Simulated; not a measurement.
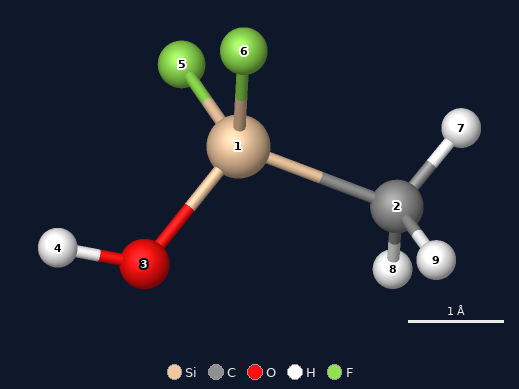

Figure 1. The structure as given in the input (ball-and-stick view, seen at a tilt; atoms are numbered from 1 in the order of the input). Bond lengths as drawn: C–H 1.09 Å, C–Si 1.83 Å, F–Si 1.59 Å, H–O 0.96 Å and O–Si 1.62 Å.

Nudged elastic band, with input and output: CH$_{4}$F$_{2}$OSi

CH$_{4}$F$_{2}$OSi, computed with RKS PBE0-D4/def2-SVP.

Figures and captions count atoms from 1; the log counts them from 0 in places.

The program's output
```
Functional definition: PBE0
  name "PBE0"
  cite "Adamo & Barone, J. Chem. Phys. 110, 6158 (1999) doi:10.1063/1.478522"
  cite "Perdew, Burke & Ernzerhof, Phys. Rev. Lett. 77, 3865 (1996) doi:10.1103/PhysRevLett.77.3865"
  parent pbe
  parameter a = 0.25
  parameter kappa = 0.804
  parameter beta = 0.06672455060314922
  exchange = (1 - a)*pbe_x(kappa = kappa, mu = beta*pi^2/3) + a*exact_x
  correlation = pbe_c(beta = beta)
958 factors; integrals over basis functions are off by at most 3.4e-4 eV
mean field evaluation 1: about -16436.6570 eV, gradient 6.6e1 eV
mean field evaluation 2: about -16432.8398 eV, gradient 8.1e1 eV
mean field evaluation 4: about -16444.6378 eV, gradient 1.7e0 eV
mean field evaluation 8: about -16444.6486 eV, gradient 1.2e-1 eV
mean field -16444.64858551 eV, -604.3296889345 hartree, gradient 5.4e-5 eV, S^2 0.000000; 0 other end points of the search recorded, 0 dependent functions left out
the calculation of the forces begins
reference -16444.64860872 eV, -604.3296897873 hartree; 25, 25 occupied and 69, 69 virtual orbitals, 958 factors
958 factors; integrals over basis functions are off by at most 1.3e-3 eV
mean field evaluation 16: about -16397.3904 eV, gradient 1.4e2 eV
mean field -16442.14115874 eV, -604.2375427002 hartree, gradient 5.4e-5 eV, S^2 0.000000; 0 other end points of the search recorded, 0 dependent functions left out
[... from here on the field's lines of each further geometry are left out, up to the last ...]
WARN: NEB end point (image 0): max|allowed force component| = 8.089e-1 eV/Å (the criterion of neb.relax_end_points is 1.000e-2). That is over neb.f_tol: it is no minimum, so the barrier can be far off. Relax it first
WARN: NEB end point (image 6): max|allowed force component| = 8.566e-1 eV/Å (the criterion of neb.relax_end_points is 1.000e-2). That is over neb.f_tol: it is no minimum, so the barrier can be far off. Relax it first
NEB iter   1: max|band force component| = 5.928e0 eV/Å  barrier→ = 5.9384 eV  barrier← = 3.4280 eV  Δτ_max = 0.2000 Å  (182 SCF iters)
NEB iter   2: max|band force component| = 5.267e0 eV/Å  barrier→ = 4.4746 eV  barrier← = 1.9642 eV  Δτ_max = 0.2000 Å  (155 SCF iters)
NEB iter   3: max|band force component| = 2.010e1 eV/Å  barrier→ = 3.3703 eV  barrier← = 0.8599 eV  Δτ_max = 0.1022 Å  (152 SCF iters)
NEB iter   4: max|band force component| = 2.566e0 eV/Å  barrier→ = 2.7643 eV  barrier← = 0.2539 eV  Δτ_max = 0.1909 Å  (140 SCF iters)
NEB iter   5: max|band force component| = 1.195e0 eV/Å  barrier→ = 2.6602 eV  barrier← = 0.1498 eV  Δτ_max = 0.1881 Å  (132 SCF iters)
NEB iter   6: max|band force component| = 1.983e0 eV/Å  barrier→ = 2.6409 eV  barrier← = 0.1306 eV  Δτ_max = 0.0992 Å  (142 SCF iters)
NEB iter   7: max|band force component| = 6.425e-1 eV/Å  barrier→ = 2.6143 eV  barrier← = 0.1039 eV  CI = image 5  Δτ_max = 0.1996 Å  (139 SCF iters)
NEB iter   8: max|band force component| = 1.752e0 eV/Å  barrier→ = 2.8710 eV  barrier← = 0.3606 eV  CI = image 5  Δτ_max = 0.0996 Å  (137 SCF iters)
NEB iter   9: max|band force component| = 6.846e-1 eV/Å  barrier→ = 2.9307 eV  barrier← = 0.4203 eV  CI = image 5  Δτ_max = 0.2000 Å  (136 SCF iters)
NEB iter  10: max|band force component| = 2.844e0 eV/Å  barrier→ = 3.3888 eV  barrier← = 0.8784 eV  CI = image 5  Δτ_max = 0.0997 Å  (140 SCF iters)
NEB iter  11: max|band force component| = 2.424e0 eV/Å  barrier→ = 3.2691 eV  barrier← = 0.7587 eV  CI = image 5  Δτ_max = 0.1299 Å  (136 SCF iters)
NEB iter  12: max|band force component| = 5.873e-1 eV/Å  barrier→ = 3.1599 eV  barrier← = 0.6495 eV  CI = image 5  Δτ_max = 0.0827 Å  (144 SCF iters)
NEB iter  13: max|band force component| = 2.323e-1 eV/Å  barrier→ = 3.1372 eV  barrier← = 0.6269 eV  CI = image 5  Δτ_max = 0.0315 Å  (129 SCF iters)
NEB iter  14: max|band force component| = 8.701e-2 eV/Å  barrier→ = 3.1322 eV  barrier← = 0.6218 eV  CI = image 5  Δτ_max = 0.0111 Å  (123 SCF iters)
NEB iter  15: max|band force component| = 2.470e-2 eV/Å  barrier→ = 3.1318 eV  barrier← = 0.6214 eV  CI = image 5  CI's point: of higher order  Δτ_max = 0.1000 Å  (1207 SCF iters)
NEB iter  16: max|band force component| = 1.270e0 eV/Å  barrier→ = 3.1122 eV  barrier← = 0.6019 eV  CI = image 5  Δτ_max = 0.0379 Å  (134 SCF iters)
NEB iter  17: max|band force component| = 5.027e-1 eV/Å  barrier→ = 3.1296 eV  barrier← = 0.6192 eV  CI = image 5  Δτ_max = 0.0324 Å  (142 SCF iters)
NEB iter  18: max|band force component| = 1.168e-1 eV/Å  barrier→ = 3.1281 eV  barrier← = 0.6177 eV  CI = image 5  Δτ_max = 0.0192 Å  (132 SCF iters)
NEB iter  19: max|band force component| = 6.280e-2 eV/Å  barrier→ = 3.1266 eV  barrier← = 0.6162 eV  CI = image 5  Δτ_max = 0.0843 Å  (118 SCF iters)
NEB iter  20: max|band force component| = 8.934e-2 eV/Å  barrier→ = 3.1221 eV  barrier← = 0.6117 eV  CI = image 5  Δτ_max = 0.0422 Å  (117 SCF iters)
NEB iter  21: max|band force component| = 6.994e-2 eV/Å  barrier→ = 3.1189 eV  barrier← = 0.6085 eV  CI = image 5  Δτ_max = 0.0844 Å  (125 SCF iters)
NEB iter  22: max|band force component| = 6.903e-2 eV/Å  barrier→ = 3.1126 eV  barrier← = 0.6023 eV  CI = image 5  Δτ_max = 0.1678 Å  (126 SCF iters)
NEB iter  23: max|band force component| = 7.602e-2 eV/Å  barrier→ = 3.1029 eV  barrier← = 0.5925 eV  CI = image 5  Δτ_max = 0.0842 Å  (130 SCF iters)
NEB iter  24: max|band force component| = 6.226e-2 eV/Å  barrier→ = 3.0996 eV  barrier← = 0.5892 eV  CI = image 5  Δτ_max = 0.0843 Å  (127 SCF iters)
NEB iter  25: max|band force component| = 8.864e-2 eV/Å  barrier→ = 3.0976 eV  barrier← = 0.5872 eV  CI = image 5  Δτ_max = 0.0413 Å  (131 SCF iters)
the calculation of the forces begins
reference -16442.07353417 eV, -604.2350575432 hartree; 25, 25 occupied and 69, 69 virtual orbitals, 958 factors
these checks for a lower state are left out or cut short: stability, starts, cluster_reference, orbital_swaps, neighbouring_geometries, increment
958 factors; integrals over basis functions are off by at most 6.3e-4 eV
mean field -16440.71222089 eV, -604.1850302029 hartree, gradient 2.0e-6 eV, S^2 0.000000; 0 other end points of the search recorded, 0 dependent functions left out
the calculation of the forces begins
reference -16440.71224302 eV, -604.1850310160 hartree; 25, 25 occupied and 69, 69 virtual orbitals, 958 factors
NEB iter  26: max|band force component| = 3.299e-2 eV/Å  barrier→ = 3.0969 eV  barrier← = 0.5865 eV  CI = image 5  CI's point: of a kind that is not told: the force calls were inconclusive, a negative curvature could not be distinguished from the path's own, the only one lies far off the path, or fixed occupations may fill a level only in part  Δτ_max = 0.0000 Å  (1400 SCF iters)
```

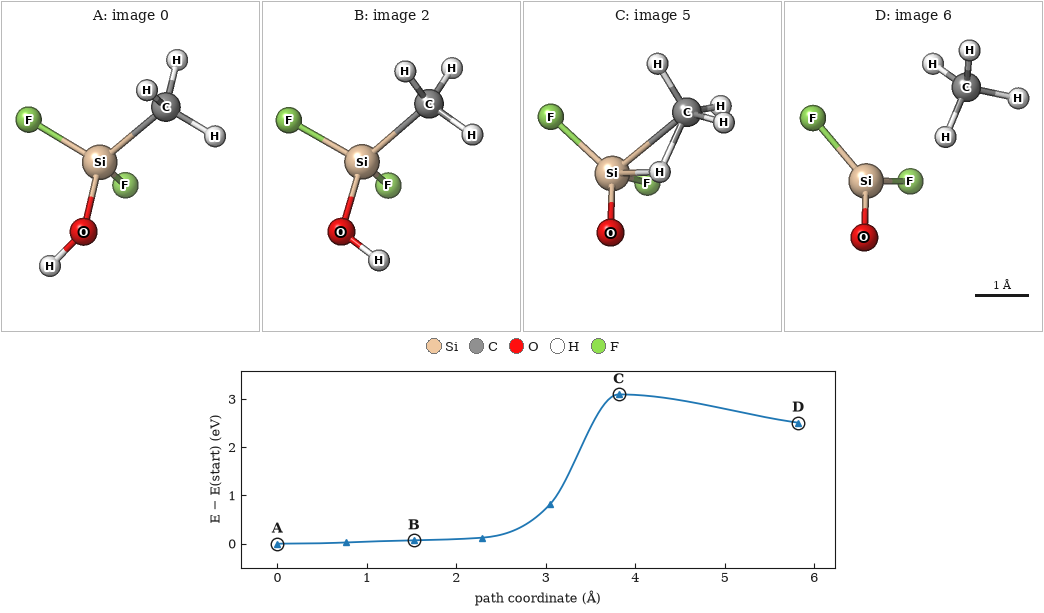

Figure 2. Images of the last band (counted from 0; ball-and-stick, seen at a tilt) above the energy along the path; the line is a cubic interpolation that uses the forces. The highest image is number 5, 3.097 eV above the start and 0.586 eV above the end (the climbing image); the end lies 2.510 eV above the start. The path is 5.82 Å long. The band converged in 26 iterations. The end points carry forces over 0.1 eV/Å, so they aren't fully relaxed minima and the barriers are approximate.

```
Total energy: -16441.69049055 eV, -604.2209809497 hartree
Atom 0 at    -0.654145    -0.490053     0.745424 Å, force     0.022387     0.009327     0.009759 eV/Å
Atom 1 at     0.631585     0.415398    -0.626923 Å, force     0.007334     0.028566    -0.029867 eV/Å
Atom 2 at    -1.896735    -0.418869    -0.184656 Å, force     0.002860    -0.014719     0.008491 eV/Å
Atom 3 at    -0.627031     0.142371    -0.781585 Å, force     0.014283     0.021691    -0.009913 eV/Å
Atom 4 at    -0.460871     0.416132     2.052587 Å, force    -0.010183    -0.007510     0.006436 eV/Å
Atom 5 at     0.156084    -1.828532     1.085240 Å, force    -0.014559    -0.001707     0.000161 eV/Å
Atom 6 at     1.015583     1.139125     0.106915 Å, force    -0.009461    -0.006761     0.013923 eV/Å
Atom 7 at     0.478213     1.001214    -1.550560 Å, force    -0.013664    -0.008058    -0.006361 eV/Å
Atom 8 at     1.357318    -0.376687    -0.846443 Å, force     0.001003    -0.020828     0.007371 eV/Å
Dipole moment:     0.663358     0.313350    -0.292604 e Å
```

The last band as extended XYZ (Å, eV, eV/Å)
```
9
Properties=species:S:1:pos:R:3:forces:R:3 image=0 energy=-16444.78735
Si   -0.4625    0.0210    0.4036    0.6243  -0.0282  -0.7336
C     1.2112   -0.0573   -0.3347   -0.1775   0.0084   0.0861
O    -1.5800    0.0776   -0.7689   -0.2899   0.0151  -0.4726
H    -2.5089    0.1223   -0.5380   -0.1605   0.0076   0.0321
F    -0.6105    1.2848    1.3567   -0.1073   0.8089   0.6130
F    -0.7309   -1.2275    1.3504   -0.1843  -0.7981   0.6089
H     1.9731   -0.0978    0.4460    0.2065  -0.0108   0.2011
H     1.3973    0.8224   -0.9537    0.0557   0.2281  -0.1667
H     1.3113   -0.9455   -0.9615    0.0331  -0.2311  -0.1685
9
Properties=species:S:1:pos:R:3:forces:R:3 image=1 energy=-16444.76091
Si   -0.4722   -0.1243    0.4364    0.0166  -0.0032   0.0063
C     1.1870    0.0069   -0.3407    0.0080  -0.0020  -0.0044
O    -1.6767   -0.1694   -0.6734    0.0586  -0.0069  -0.0318
H    -2.3395    0.5242   -0.6674   -0.0843   0.0043   0.0627
F    -0.7399    1.1147    1.4402   -0.0232   0.0094  -0.0311
F    -0.5533   -1.4551    1.3413   -0.0120   0.0110   0.0023
H     1.9680    0.2200    0.4034   -0.0052  -0.0176   0.0194
H     1.1833    0.8152   -1.0866    0.0361   0.0039  -0.0047
H     1.4433   -0.9321   -0.8531    0.0054   0.0010  -0.0187
9
Properties=species:S:1:pos:R:3:forces:R:3 image=2 energy=-16444.71944
Si   -0.4841   -0.1912    0.5358   -0.0036  -0.0081  -0.0160
C     1.0924    0.1143   -0.3712    0.0098   0.0025   0.0059
O    -1.8223   -0.2403   -0.4080    0.0001  -0.0124  -0.0174
H    -1.9616    0.4643   -1.0456   -0.0196  -0.0017   0.0216
F    -0.6619    0.9271    1.6865   -0.0006   0.0127  -0.0190
F    -0.4460   -1.6088    1.2926    0.0061   0.0080   0.0085
H     1.8819    0.4399    0.3216    0.0168  -0.0151   0.0107
H     0.9704    0.8971   -1.1353    0.0036   0.0199   0.0142
H     1.4312   -0.8023   -0.8764   -0.0125  -0.0059  -0.0085
9
Properties=species:S:1:pos:R:3:forces:R:3 image=3 energy=-16444.66260
Si   -0.4707   -0.2345    0.5987    0.0164   0.0181  -0.0158
C     1.0132    0.2185   -0.4072    0.0184  -0.0055   0.0293
O    -1.8610   -0.0883   -0.2582    0.0051  -0.0164   0.0022
H    -1.7289    0.2284   -1.1557   -0.1488  -0.0127  -0.0154
F    -0.5767    0.6759    1.9231   -0.0096   0.0154  -0.0164
F    -0.3575   -1.7431    1.1516    0.0000   0.0105  -0.0145
H     1.6965    0.8498    0.1781    0.0575  -0.0212   0.0167
H     0.7320    0.7806   -1.3113    0.0265   0.0034   0.0234
H     1.5531   -0.6874   -0.7192    0.0346   0.0083  -0.0094
9
Properties=species:S:1:pos:R:3:forces:R:3 image=4 energy=-16443.96063
Si   -0.4891   -0.3400    0.6810    0.6531   0.1837  -0.1705
C     0.8051    0.3183   -0.4987    0.3512  -0.0360   0.3508
O    -1.8048   -0.1962   -0.2806    0.3472   0.0746  -0.1653
H    -1.1774    0.1490   -0.9613   -1.6820  -0.0888  -0.4565
F    -0.5266    0.5169    2.0387   -0.1816  -0.0215   0.0324
F    -0.1237   -1.8293    1.1557   -0.1751  -0.0733   0.0315
H     1.3394    1.0693    0.0883    0.6062   0.0964  -0.0232
H     0.5196    0.8282   -1.4427   -0.3073  -0.1994   0.3449
H     1.4574   -0.5162   -0.7803    0.3883   0.0642   0.0560
9
Properties=species:S:1:pos:R:3:forces:R:3 image=5 energy=-16441.69047
Si   -0.6541   -0.4901    0.7454    0.0224   0.0093   0.0098
C     0.6316    0.4154   -0.6269    0.0073   0.0286  -0.0299
O    -1.8967   -0.4189   -0.1847    0.0029  -0.0147   0.0085
H    -0.6270    0.1424   -0.7816    0.0143   0.0217  -0.0099
F    -0.4609    0.4161    2.0526   -0.0102  -0.0075   0.0064
F     0.1561   -1.8285    1.0852   -0.0146  -0.0017   0.0002
H     1.0156    1.1391    0.1069   -0.0095  -0.0068   0.0139
H     0.4782    1.0012   -1.5506   -0.0137  -0.0081  -0.0064
H     1.3573   -0.3767   -0.8464    0.0010  -0.0208   0.0074
9
Properties=species:S:1:pos:R:3:forces:R:3 image=6 energy=-16442.27697
Si   -1.1759    0.0970    0.9385   -0.4462  -0.0215  -0.4612
C     0.9172   -0.0807   -0.8309   -0.1185  -0.0106   0.0483
O    -2.3994    0.0447    0.0662   -0.6232  -0.0380  -0.5047
H    -0.1767   -0.0895   -0.9835   -0.1904   0.0086   0.0271
F    -0.4417    1.3798    1.4638    0.5787   0.8566   0.3528
F    -0.5559   -1.0866    1.7616    0.5174  -0.8025   0.5630
H     1.2362   -0.2991    0.1898    0.0394  -0.0622   0.2484
H     1.2893    0.8982   -1.1249    0.1203   0.2704  -0.0932
H     1.3068   -0.8636   -1.4805    0.1224  -0.2008  -0.1804
```

The run was set up as follows.

Input
```yaml
crystal:
  periodic: [false, false, false]
  atoms:
    - {symbol: Si, position_ang: [-0.462520, 0.021042, 0.403623]}
    - {symbol: C, position_ang: [1.211151, -0.057289, -0.334708]}
    - {symbol: O, position_ang: [-1.580046, 0.077561, -0.768893]}
    - {symbol: H, position_ang: [-2.508875, 0.122344, -0.537964]}
    - {symbol: F, position_ang: [-0.610520, 1.284793, 1.356718]}
    - {symbol: F, position_ang: [-0.730870, -1.227517, 1.350423]}
    - {symbol: H, position_ang: [1.973108, -0.097787, 0.446040]}
    - {symbol: H, position_ang: [1.397296, 0.822414, -0.953748]}
    - {symbol: H, position_ang: [1.311277, -0.945461, -0.961492]}
basis:
  gaussian: {orbitals: def2-SVP}
hamiltonian: {xc: pbe0, dispersion: d4}
neb:
  images: 5
  climbing: true
  max_iterations: 40
  initial_path: idpp
  final_atoms:
    - {symbol: Si, position_ang: [-1.192918, 0.084495, 0.918018]}
    - {symbol: C, position_ang: [0.932306, -0.070273, -0.814980]}
    - {symbol: O, position_ang: [-2.400410, 0.032199, 0.023606]}
    - {symbol: H, position_ang: [-0.158679, -0.083485, -0.987056]}
    - {symbol: F, position_ang: [-0.474792, 1.367205, 1.465226]}
    - {symbol: F, position_ang: [-0.581560, -1.101773, 1.743800]}
    - {symbol: H, position_ang: [1.234160, -0.294235, 0.209723]}
    - {symbol: H, position_ang: [1.304472, 0.912539, -1.095402]}
    - {symbol: H, position_ang: [1.337421, -0.846571, -1.462936]}
```

Run as:
```bash
dft run in.yaml --threads 4 --pin off --events-out ev --progress --plain --max-ram 9574MiB
```

Summary

| quantity | value |
| --- | --- |
| outcome | converged |
| barrier, forward | 3.097 eV |
| barrier, backward | 0.587 eV |
| dipole moment (one image of the band) | 3.79 D |
| hardware | 4 threads of Intel Xeon @ 2.50GHz, 180 GiB of memory available, shared host |
| wall time | 7.7 min (CPU time 26 min) |
| peak memory | 0.45 GiB |
